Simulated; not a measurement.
# SiH4 (singlet): wB97M-V, B2PLYP, RKS PBE0 over a scan of the distance H1–H2 along a hydrogen transfer, cc-pVTZ

How well do these functionals follow the top wave-function level for SiH4 (singlet) over a scan of the distance H1–H2 along a hydrogen transfer?

Program: an electronic-structure code, Gaussian basis. Level of theory: cc-pVTZ, all electrons in the functionals, frozen cores in the correlation of double hybrids and RPA. These are calculated values, not measurements.

Plan: wB97M-V, B2PLYP, RKS PBE0, at 0.693 Å; 0.745 Å; 0.838 Å; 0.930 Å; 1.023 Å; 1.116 Å; 1.209 Å; 1.301 Å; 1.394 Å.

8 further runs of the same task are left out: 1 for a mislabelled method, 6 that didn't finish, 1 set aside as unsound or not needed.

**1. The geometry**

The geometry derives from fragments relaxed apart (PBE0/def2-TZVP) and kept rigid, so it is no stationary point. A hydrogen atom is moved between rigid fragments.

5 atoms, charge 0, spin multiplicity 1.

Atoms are counted from 1 here; the program's logs count them from 0.

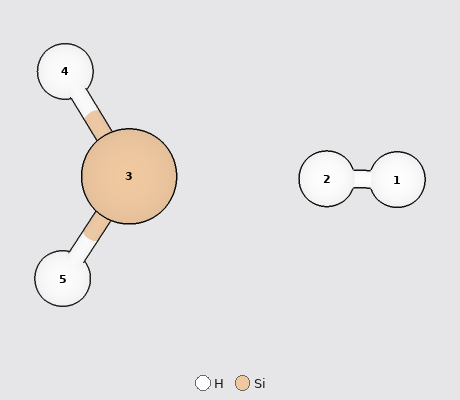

The geometry (hydrogen white, silicon light orange); atoms are numbered from 1 in the order of the file.

No dispersion term is added; wB97M-V holds VV10 nonlocal correlation.

The geometry shown and the zero of energy belong to the point 0.745 Å. The yardstick, UCCSD(T), and other wave-function levels (R restricted, U unrestricted, valence and pair active spaces) come from earlier runs.

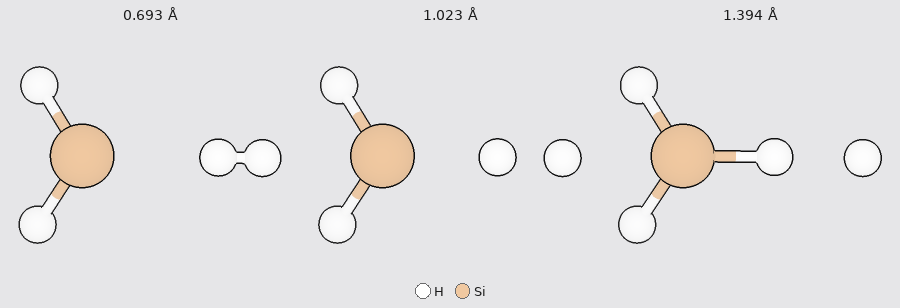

Three points of the scan; sticks are drawn by distance.

**2. wB97M-V, 0.693 Å**

in.yaml reads:

```yaml
crystal:
  periodic: [false, false, false]
  atoms:
    - {symbol: H, position_ang: [-2.716293, 0.054876, 0.000000]}
    - {symbol: H, position_ang: [-2.023293, 0.054876, 0.000000]}
    - {symbol: Si, position_ang: [0.117707, 0.054876, 0.000000]}
    - {symbol: H, position_ang: [0.729887, -0.819409, 1.090012]}
    - {symbol: H, position_ang: [0.729887, -0.819409, -1.090012]}
basis:
  gaussian: {orbitals: cc-pVTZ}
magnetization: {spin_polarized: true, initial_magnetization: 0}
hamiltonian: {xc: {name: wB97M-V}}
output: {forces: true, orbitals: {seedname: orbitals}}
```

On the command line:

```
$ dft run in.yaml --threads 1 --pin off --events-out ev --progress --plain --max-ram 2393MiB
```

The program printed, shortened:

```text
Functional definition: wB97M-V
  name "wB97M-V"
  cite "Mardirossian & Head-Gordon, J. Chem. Phys. 144, 214110 (2016) doi:10.1063/1.4952647"
  cite "Becke, J. Chem. Phys. 107, 8554 (1997) doi:10.1063/1.475007"
  cite "Vydrov & Van Voorhis, J. Chem. Phys. 133, 244103 (2010) doi:10.1063/1.3521275"
  # Of w^i u^j: cxij and so on, Table III.
[...]
  gx(w, u) = 1 - cx + cx01*u + cx10*w
  gss(w, u) = css00 + css04*u^4 + css10*w + css20*w^2 + css43*w^4*u^3
  gos(w, u) = cos00 + cos10*w + (cos20 + cos21*u)*w^2 + (cos60 + cos61*u)*w^6
[...]
      + integral(e_c_pw_mod_opposite_spin*gos(b97_w_opposite, b97_u_opposite)) + vv10(b, c)
524 factors; their error is unknown
[...]
reference -7938.71307883 eV, -291.7423245939 hartree; 9, 9 occupied and 81, 81 virtual orbitals, 524 factors
Total energy: -7938.71307883 eV, -291.7423245939 hartree
Atom 0 at    -2.716293     0.054876     0.000000 Å, force    -2.553959    -0.217247     0.000000 eV/Å
Atom 1 at    -2.023293     0.054876     0.000000 Å, force     1.846806     0.068654     0.000000 eV/Å
Atom 2 at     0.117707     0.054876     0.000000 Å, force     1.111766     0.336362     0.000000 eV/Å
Atom 3 at     0.729887    -0.819409     1.090012 Å, force    -0.202307    -0.093885    -0.031453 eV/Å
Atom 4 at     0.729887    -0.819409    -1.090012 Å, force    -0.202307    -0.093885     0.031453 eV/Å
Dipole moment:    -0.102281     0.002420     0.000000 e Å
```

Run time: 7.5 s. Hardware: 1 thread of Arm Neoverse V2, shared host.

From the report: ⟨S²⟩ of the determinant 0.000 (pure singlet: 0.00).

**3. wB97M-V, 0.745 Å**

in.yaml reads:

```yaml
crystal:
  periodic: [false, false, false]
  atoms:
    - {symbol: H, position_ang: [-2.717925, 0.054876, 0.000000]}
    - {symbol: H, position_ang: [-1.972925, 0.054876, 0.000000]}
    - {symbol: Si, position_ang: [0.116075, 0.054876, 0.000000]}
    - {symbol: H, position_ang: [0.728255, -0.819409, 1.090012]}
    - {symbol: H, position_ang: [0.728255, -0.819409, -1.090012]}
basis:
  gaussian: {orbitals: cc-pVTZ}
magnetization: {spin_polarized: true, initial_magnetization: 0}
hamiltonian: {xc: {name: wB97M-V}}
output: {forces: true, orbitals: {seedname: orbitals}}
```

The command is unchanged.

The program printed, shortened:

```text
Functional definition: wB97M-V
  name "wB97M-V"
  cite "Mardirossian & Head-Gordon, J. Chem. Phys. 144, 214110 (2016) doi:10.1063/1.4952647"
  cite "Becke, J. Chem. Phys. 107, 8554 (1997) doi:10.1063/1.475007"
  cite "Vydrov & Van Voorhis, J. Chem. Phys. 133, 244103 (2010) doi:10.1063/1.3521275"
  # Of w^i u^j: cxij and so on, Table III.
[...]
  gx(w, u) = 1 - cx + cx01*u + cx10*w
[...]
Atom 1 at    -1.972925     0.054876     0.000000 Å, force    -0.267185     0.089174     0.000000 eV/Å
Atom 2 at     0.116075     0.054876     0.000000 Å, force     1.170551     0.334554    -0.000000 eV/Å
Atom 3 at     0.728255    -0.819409     1.090012 Å, force    -0.220945    -0.091148    -0.029314 eV/Å
Atom 4 at     0.728255    -0.819409    -1.090012 Å, force    -0.220945    -0.091148     0.029314 eV/Å
Dipole moment:    -0.101031     0.004584     0.000000 e Å
```

It took 8.5 s on 1 thread of Arm Neoverse V2, shared host.

From the report: ⟨S²⟩ of the determinant 0.000 (pure singlet: 0.00).

**4. wB97M-V, 0.838 Å**

in.yaml reads:

```yaml
crystal:
  periodic: [false, false, false]
  atoms:
    - {symbol: H, position_ang: [-2.720844, 0.054876, 0.000000]}
    - {symbol: H, position_ang: [-1.882844, 0.054876, 0.000000]}
    - {symbol: Si, position_ang: [0.113156, 0.054876, 0.000000]}
    - {symbol: H, position_ang: [0.725337, -0.819409, 1.090012]}
    - {symbol: H, position_ang: [0.725337, -0.819409, -1.090012]}
basis:
  gaussian: {orbitals: cc-pVTZ}
magnetization: {spin_polarized: true, initial_magnetization: 0}
hamiltonian: {xc: {name: wB97M-V}}
output: {orbitals: {seedname: orbitals}}
```

Launched as before.

The program printed, shortened:

```text
Functional definition: wB97M-V
  name "wB97M-V"
  cite "Mardirossian & Head-Gordon, J. Chem. Phys. 144, 214110 (2016) doi:10.1063/1.4952647"
  cite "Becke, J. Chem. Phys. 107, 8554 (1997) doi:10.1063/1.475007"
  cite "Vydrov & Van Voorhis, J. Chem. Phys. 133, 244103 (2010) doi:10.1063/1.3521275"
  # Of w^i u^j: cxij and so on, Table III.
[...]
  gx(w, u) = 1 - cx + cx01*u + cx10*w
[...]
      + integral(e_c_pw_mod_opposite_spin*gos(b97_w_opposite, b97_u_opposite)) + vv10(b, c)
524 factors; their error is unknown
136 factors; integrals over basis functions are off by at most 2.4e-5 eV
[...]
mean field -7938.60772659 eV, -291.7384529706 hartree, gradient 2.9e-5 eV, S^2 0.000000; 1 other end points of the search recorded, 0 dependent functions left out
reference -7938.60776613 eV, -291.7384544238 hartree; 9, 9 occupied and 81, 81 virtual orbitals, 524 factors
Total energy: -7938.60776613 eV, -291.7384544238 hartree
```

Wall time 7.5 s (1 thread of Arm Neoverse V2, shared host).

From the report: ⟨S²⟩ of the determinant 0.000 (pure singlet: 0.00).

From 0.745 Å: +0.143 eV.

**5. wB97M-V, 0.930 Å**

in.yaml reads:

```yaml
crystal:
  periodic: [false, false, false]
  atoms:
    - {symbol: H, position_ang: [-2.723731, 0.054876, 0.000000]}
    - {symbol: H, position_ang: [-1.793731, 0.054876, 0.000000]}
    - {symbol: Si, position_ang: [0.110269, 0.054876, 0.000000]}
    - {symbol: H, position_ang: [0.722449, -0.819409, 1.090012]}
    - {symbol: H, position_ang: [0.722449, -0.819409, -1.090012]}
basis:
  gaussian: {orbitals: cc-pVTZ}
magnetization: {spin_polarized: true, initial_magnetization: 0}
hamiltonian: {xc: {name: wB97M-V}}
output: {forces: true, orbitals: {seedname: orbitals}}
```

Launched as before.

The program printed, shortened:

```text
Functional definition: wB97M-V
  name "wB97M-V"
  cite "Mardirossian & Head-Gordon, J. Chem. Phys. 144, 214110 (2016) doi:10.1063/1.4952647"
  cite "Becke, J. Chem. Phys. 107, 8554 (1997) doi:10.1063/1.475007"
  cite "Vydrov & Van Voorhis, J. Chem. Phys. 133, 244103 (2010) doi:10.1063/1.3521275"
  # Of w^i u^j: cxij and so on, Table III.
[...]
  gx(w, u) = 1 - cx + cx01*u + cx10*w
[...]
Atom 1 at    -1.793731     0.054876     0.000000 Å, force    -3.607046     0.208989     0.000000 eV/Å
Atom 2 at     0.110269     0.054876     0.000000 Å, force     1.329693     0.216197     0.000000 eV/Å
Atom 3 at     0.722449    -0.819409     1.090012 Å, force    -0.287568    -0.044140    -0.022151 eV/Å
Atom 4 at     0.722449    -0.819409    -1.090012 Å, force    -0.287568    -0.044140     0.022151 eV/Å
Dipole moment:    -0.071860     0.019198     0.000000 e Å
```

It took 13 s on 1 thread of Arm Neoverse V2, shared host.

From the report: ⟨S²⟩ of the determinant 0.000 (pure singlet: 0.00).

From 0.745 Å: +0.433 eV.

**6. wB97M-V, 1.023 Å**

in.yaml reads:

```yaml
crystal:
  periodic: [false, false, false]
  atoms:
    - {symbol: H, position_ang: [-2.726650, 0.054876, 0.000000]}
    - {symbol: H, position_ang: [-1.703650, 0.054876, 0.000000]}
    - {symbol: Si, position_ang: [0.107350, 0.054876, 0.000000]}
    - {symbol: H, position_ang: [0.719531, -0.819409, 1.090012]}
    - {symbol: H, position_ang: [0.719531, -0.819409, -1.090012]}
basis:
  gaussian: {orbitals: cc-pVTZ}
magnetization: {spin_polarized: true, initial_magnetization: 0}
hamiltonian: {xc: {name: wB97M-V}}
output: {orbitals: {seedname: orbitals}}
```

Same command.

The program printed, shortened:

```text
Functional definition: wB97M-V
  name "wB97M-V"
  cite "Mardirossian & Head-Gordon, J. Chem. Phys. 144, 214110 (2016) doi:10.1063/1.4952647"
  cite "Becke, J. Chem. Phys. 107, 8554 (1997) doi:10.1063/1.475007"
  cite "Vydrov & Van Voorhis, J. Chem. Phys. 133, 244103 (2010) doi:10.1063/1.3521275"
  # Of w^i u^j: cxij and so on, Table III.
[...]
  gx(w, u) = 1 - cx + cx01*u + cx10*w
[...]
      + integral(e_c_pw_mod_opposite_spin*gos(b97_w_opposite, b97_u_opposite)) + vv10(b, c)
524 factors; their error is unknown
136 factors; integrals over basis functions are off by at most 2.4e-5 eV
[...]
mean field -7937.96131132 eV, -291.7146976474 hartree, gradient 9.9e-6 eV, S^2 0.000000; 1 other end points of the search recorded, 0 dependent functions left out
reference -7937.96135097 eV, -291.7146991047 hartree; 9, 9 occupied and 81, 81 virtual orbitals, 524 factors
Total energy: -7937.96135097 eV, -291.7146991047 hartree
```

Wall time 13 s (1 thread of Arm Neoverse V2, shared host).

From the report: ⟨S²⟩ of the determinant 0.000 (pure singlet: 0.00).

From 0.745 Å: +0.790 eV.

**7. wB97M-V, 1.116 Å**

in.yaml reads:

```yaml
crystal:
  periodic: [false, false, false]
  atoms:
    - {symbol: H, position_ang: [-2.729568, 0.054876, 0.000000]}
    - {symbol: H, position_ang: [-1.613568, 0.054876, 0.000000]}
    - {symbol: Si, position_ang: [0.104432, 0.054876, 0.000000]}
    - {symbol: H, position_ang: [0.716612, -0.819409, 1.090012]}
    - {symbol: H, position_ang: [0.716612, -0.819409, -1.090012]}
basis:
  gaussian: {orbitals: cc-pVTZ}
magnetization: {spin_polarized: true, initial_magnetization: 0}
hamiltonian: {xc: {name: wB97M-V}}
output: {forces: true, orbitals: {seedname: orbitals}}
```

The command is unchanged.

The program printed:

```text
Functional definition: wB97M-V
  name "wB97M-V"
  cite "Mardirossian & Head-Gordon, J. Chem. Phys. 144, 214110 (2016) doi:10.1063/1.4952647"
  cite "Becke, J. Chem. Phys. 107, 8554 (1997) doi:10.1063/1.475007"
  cite "Vydrov & Van Voorhis, J. Chem. Phys. 133, 244103 (2010) doi:10.1063/1.3521275"
  # Of w^i u^j: cxij and so on, Table III.
  parameter omega = 0.3/bohr
  parameter cx = 0.15
  parameter cx01 = 1.007
  parameter cx10 = 0.259
  parameter css00 = 0.443
  parameter css04 = -1.437
  parameter css10 = -4.535
  parameter css20 = -3.390
  parameter css43 = 4.278
  parameter cos00 = 1.000
  parameter cos10 = 1.358
  parameter cos20 = 2.924
  parameter cos21 = -8.812
  parameter cos60 = -1.390
  parameter cos61 = 9.142
  parameter b = 6.0
  parameter c = 0.01
  gx(w, u) = 1 - cx + cx01*u + cx10*w
  gss(w, u) = css00 + css04*u^4 + css10*w + css20*w^2 + css43*w^4*u^3
  gos(w, u) = cos00 + cos10*w + (cos20 + cos21*u)*w^2 + (cos60 + cos61*u)*w^6
  exchange = spin_sum(e_x_unif_sr(omega)*gx(b97_w, b97_u_x)) + cx*exact_x_sr(omega) + exact_x_lr(omega)
  correlation = spin_sum(e_c_pw_mod_same_spin*gss(b97_w, b97_u_same))
      + integral(e_c_pw_mod_opposite_spin*gos(b97_w_opposite, b97_u_opposite)) + vv10(b, c)
524 factors; their error is unknown
136 factors; integrals over basis functions are off by at most 2.4e-5 eV
mean field evaluation 1: about -7937.3529 eV, gradient 5.1e0 eV
mean field evaluation 2: about -7937.5620 eV, gradient 1.3e0 eV
mean field evaluation 4: about -7937.5787 eV, gradient 9.9e-2 eV
mean field evaluation 8: about -7937.5911 eV, gradient 6.7e-3 eV
mean field evaluation 16: about -7937.5911 eV, gradient 3.7e-5 eV
mean field -7937.60183986 eV, -291.7014873152 hartree, gradient 1.4e-5 eV, S^2 0.195158; 3 other end points of the search recorded, 0 dependent functions left out
the calculation of the forces begins
reference -7937.60187945 eV, -291.7014887698 hartree; 9, 9 occupied and 81, 81 virtual orbitals, 524 factors
Total energy: -7937.60187945 eV, -291.7014887698 hartree
Atom 0 at    -2.729568     0.054876     0.000000 Å, force     2.754260    -0.383811     0.000000 eV/Å
Atom 1 at    -1.613568     0.054876     0.000000 Å, force    -3.348180     0.368518    -0.000000 eV/Å
Atom 2 at     0.104432     0.054876     0.000000 Å, force     1.335357    -0.300988    -0.000000 eV/Å
Atom 3 at     0.716612    -0.819409     1.090012 Å, force    -0.370718     0.158140     0.007878 eV/Å
Atom 4 at     0.716612    -0.819409    -1.090012 Å, force    -0.370718     0.158140    -0.007878 eV/Å
Dipole moment:     0.008473     0.056043    -0.000000 e Å
```

Wall time 19 s (1 thread of Arm Neoverse V2, shared host).

From the report: ⟨S²⟩ of the determinant 0.195 (pure singlet: 0.00).

From 0.745 Å: +1.149 eV.

**8. wB97M-V, 1.209 Å**

in.yaml reads:

```yaml
crystal:
  periodic: [false, false, false]
  atoms:
    - {symbol: H, position_ang: [-2.732487, 0.054876, 0.000000]}
    - {symbol: H, position_ang: [-1.523487, 0.054876, 0.000000]}
    - {symbol: Si, position_ang: [0.101513, 0.054876, 0.000000]}
    - {symbol: H, position_ang: [0.713693, -0.819409, 1.090012]}
    - {symbol: H, position_ang: [0.713693, -0.819409, -1.090012]}
basis:
  gaussian: {orbitals: cc-pVTZ}
magnetization: {spin_polarized: true, initial_magnetization: 0}
hamiltonian: {xc: {name: wB97M-V}}
output: {forces: true, orbitals: {seedname: orbitals}}
```

Launched as before.

The program printed:

```text
Functional definition: wB97M-V
  name "wB97M-V"
  cite "Mardirossian & Head-Gordon, J. Chem. Phys. 144, 214110 (2016) doi:10.1063/1.4952647"
  cite "Becke, J. Chem. Phys. 107, 8554 (1997) doi:10.1063/1.475007"
  cite "Vydrov & Van Voorhis, J. Chem. Phys. 133, 244103 (2010) doi:10.1063/1.3521275"
  # Of w^i u^j: cxij and so on, Table III.
  parameter omega = 0.3/bohr
  parameter cx = 0.15
  parameter cx01 = 1.007
  parameter cx10 = 0.259
  parameter css00 = 0.443
  parameter css04 = -1.437
  parameter css10 = -4.535
  parameter css20 = -3.390
  parameter css43 = 4.278
  parameter cos00 = 1.000
  parameter cos10 = 1.358
  parameter cos20 = 2.924
  parameter cos21 = -8.812
  parameter cos60 = -1.390
  parameter cos61 = 9.142
  parameter b = 6.0
  parameter c = 0.01
  gx(w, u) = 1 - cx + cx01*u + cx10*w
  gss(w, u) = css00 + css04*u^4 + css10*w + css20*w^2 + css43*w^4*u^3
  gos(w, u) = cos00 + cos10*w + (cos20 + cos21*u)*w^2 + (cos60 + cos61*u)*w^6
  exchange = spin_sum(e_x_unif_sr(omega)*gx(b97_w, b97_u_x)) + cx*exact_x_sr(omega) + exact_x_lr(omega)
  correlation = spin_sum(e_c_pw_mod_same_spin*gss(b97_w, b97_u_same))
      + integral(e_c_pw_mod_opposite_spin*gos(b97_w_opposite, b97_u_opposite)) + vv10(b, c)
524 factors; their error is unknown
136 factors; integrals over basis functions are off by at most 2.4e-5 eV
mean field evaluation 1: about -7936.9974 eV, gradient 5.0e0 eV
mean field evaluation 2: about -7937.1991 eV, gradient 1.3e0 eV
mean field evaluation 4: about -7937.2158 eV, gradient 1.1e-1 eV
mean field evaluation 8: about -7937.2280 eV, gradient 2.6e-2 eV
mean field evaluation 16: about -7937.2280 eV, gradient 9.4e-5 eV
mean field evaluation 32: about -7937.2106 eV, gradient 2.3e0 eV
mean field evaluation 64: about -7934.2024 eV, gradient 7.8e0 eV
mean field -7937.36331786 eV, -291.6927217932 hartree, gradient 5.2e-5 eV, S^2 0.553698; 5 other end points of the search recorded, 0 dependent functions left out
the calculation of the forces begins
reference -7937.36335729 eV, -291.6927232421 hartree; 9, 9 occupied and 81, 81 virtual orbitals, 524 factors
Total energy: -7937.36335729 eV, -291.6927232421 hartree
Atom 0 at    -2.732487     0.054876     0.000000 Å, force     1.572986    -0.298855     0.000000 eV/Å
Atom 1 at    -1.523487     0.054876     0.000000 Å, force    -1.883735     0.338113    -0.000000 eV/Å
Atom 2 at     0.101513     0.054876     0.000000 Å, force     1.191499    -0.811097    -0.000000 eV/Å
Atom 3 at     0.713693    -0.819409     1.090012 Å, force    -0.440375     0.385920     0.053599 eV/Å
Atom 4 at     0.713693    -0.819409    -1.090012 Å, force    -0.440375     0.385920    -0.053599 eV/Å
Dipole moment:     0.044846     0.085399     0.000000 e Å
```

Wall time 26 s (1 thread of Arm Neoverse V2, shared host).

From the report: ⟨S²⟩ of the determinant 0.554 (pure singlet: 0.00). The determinant is far from a pure spin state, so its energy mixes those of several spin states (harmless only where they are near-degenerate, as at dissociation).

From 0.745 Å: +1.388 eV.

**9. wB97M-V, 1.301 Å**

in.yaml reads:

```yaml
crystal:
  periodic: [false, false, false]
  atoms:
    - {symbol: H, position_ang: [-2.735374, 0.054876, 0.000000]}
    - {symbol: H, position_ang: [-1.434374, 0.054876, 0.000000]}
    - {symbol: Si, position_ang: [0.098626, 0.054876, 0.000000]}
    - {symbol: H, position_ang: [0.710806, -0.819409, 1.090012]}
    - {symbol: H, position_ang: [0.710806, -0.819409, -1.090012]}
basis:
  gaussian: {orbitals: cc-pVTZ}
magnetization: {spin_polarized: true, initial_magnetization: 0}
hamiltonian: {xc: {name: wB97M-V}}
output: {forces: true, orbitals: {seedname: orbitals}}
```

Same command.

The program printed:

```text
Functional definition: wB97M-V
  name "wB97M-V"
  cite "Mardirossian & Head-Gordon, J. Chem. Phys. 144, 214110 (2016) doi:10.1063/1.4952647"
  cite "Becke, J. Chem. Phys. 107, 8554 (1997) doi:10.1063/1.475007"
  cite "Vydrov & Van Voorhis, J. Chem. Phys. 133, 244103 (2010) doi:10.1063/1.3521275"
  # Of w^i u^j: cxij and so on, Table III.
  parameter omega = 0.3/bohr
  parameter cx = 0.15
  parameter cx01 = 1.007
  parameter cx10 = 0.259
  parameter css00 = 0.443
  parameter css04 = -1.437
  parameter css10 = -4.535
  parameter css20 = -3.390
  parameter css43 = 4.278
  parameter cos00 = 1.000
  parameter cos10 = 1.358
  parameter cos20 = 2.924
  parameter cos21 = -8.812
  parameter cos60 = -1.390
  parameter cos61 = 9.142
  parameter b = 6.0
  parameter c = 0.01
  gx(w, u) = 1 - cx + cx01*u + cx10*w
  gss(w, u) = css00 + css04*u^4 + css10*w + css20*w^2 + css43*w^4*u^3
  gos(w, u) = cos00 + cos10*w + (cos20 + cos21*u)*w^2 + (cos60 + cos61*u)*w^6
  exchange = spin_sum(e_x_unif_sr(omega)*gx(b97_w, b97_u_x)) + cx*exact_x_sr(omega) + exact_x_lr(omega)
  correlation = spin_sum(e_c_pw_mod_same_spin*gss(b97_w, b97_u_same))
      + integral(e_c_pw_mod_opposite_spin*gos(b97_w_opposite, b97_u_opposite)) + vv10(b, c)
524 factors; their error is unknown
136 factors; integrals over basis functions are off by at most 2.4e-5 eV
mean field evaluation 1: about -7936.6450 eV, gradient 4.9e0 eV
mean field evaluation 2: about -7936.8378 eV, gradient 1.4e0 eV
mean field evaluation 4: about -7936.8565 eV, gradient 1.7e-1 eV
mean field evaluation 8: about -7936.8691 eV, gradient 2.5e-2 eV
mean field evaluation 16: about -7936.8691 eV, gradient 3.5e-5 eV
mean field evaluation 32: about -7937.2147 eV, gradient 5.6e-2 eV
mean field -7937.22405011 eV, -291.6876037980 hartree, gradient 5.2e-5 eV, S^2 0.746250; 3 other end points of the search recorded, 0 dependent functions left out
the calculation of the forces begins
reference -7937.22408938 eV, -291.6876052411 hartree; 9, 9 occupied and 81, 81 virtual orbitals, 524 factors
Total energy: -7937.22408938 eV, -291.6876052411 hartree
Atom 0 at    -2.735374     0.054876     0.000000 Å, force     0.681090    -0.232690     0.000000 eV/Å
Atom 1 at    -1.434374     0.054876     0.000000 Å, force    -1.323751     0.312079    -0.000000 eV/Å
Atom 2 at     0.098626     0.054876     0.000000 Å, force     1.601567    -1.153139    -0.000000 eV/Å
Atom 3 at     0.710806    -0.819409     1.090012 Å, force    -0.479453     0.536875     0.081661 eV/Å
Atom 4 at     0.710806    -0.819409    -1.090012 Å, force    -0.479453     0.536875    -0.081661 eV/Å
Dipole moment:     0.052667     0.103938     0.000000 e Å
```

Run time: 16 s. Hardware: 1 thread of Arm Neoverse V2, shared host.

From the report: ⟨S²⟩ of the determinant 0.746 (pure singlet: 0.00). The determinant is far from a pure spin state, so its energy mixes those of several spin states (harmless only where they are near-degenerate, as at dissociation).

From 0.745 Å: +1.527 eV.

[end of part 1 of 3]
